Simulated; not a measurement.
# NbP: what Al Kα photoemission sees of the valence band

NbP in the tetragonal space group I4₁md, a = 3.350 Å and c = 11.480 Å. Computed with PBE (a plane-wave cutoff of 420 eV and 10 × 10 × 10 k-points); the density of states was taken on 18 × 18 × 18 k-points. Each shell's density of states is weighted with its atomic cross section and broadened (Gaussian of 0.6 eV, Lorentzian of 0.1 eV growing by 0.08 eV per eV of depth).

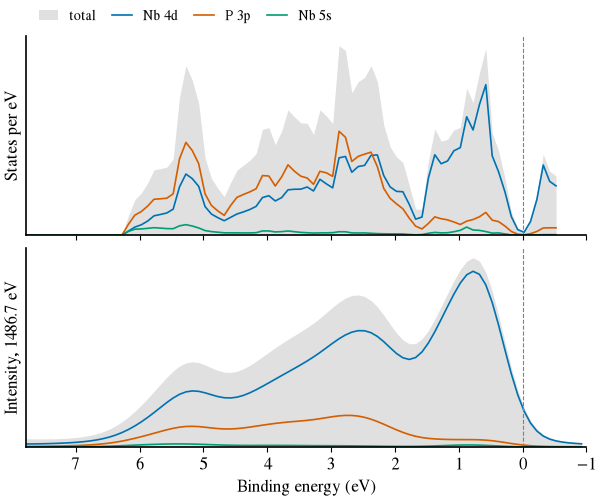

Of the filled states in the plot 50 % are Nb 4d, but they give 79 % of the intensity that these states yield at 1486.7 eV, since their cross section per electron is the larger one. In the plot the spectrum peaks at 0.8 eV (Nb 4d, 93 %), 2.6 eV (Nb 4d, 77 %) and 5.2 eV (Nb 4d, 66 %). Another strong line lies outside the plot: P 3s at 10.4 eV.

Measured spectra hold satellites and a background too, and their peaks are shifted by self-energy effects.

Cost of the run (SCF, bands and DOS, PBE, NbP, 4 atoms, k-mesh 10×10×10, cutoff 420 eV, dense mesh 18×18×18): 24 s of wall time on 4 threads of Arm Neoverse V2, shared host.
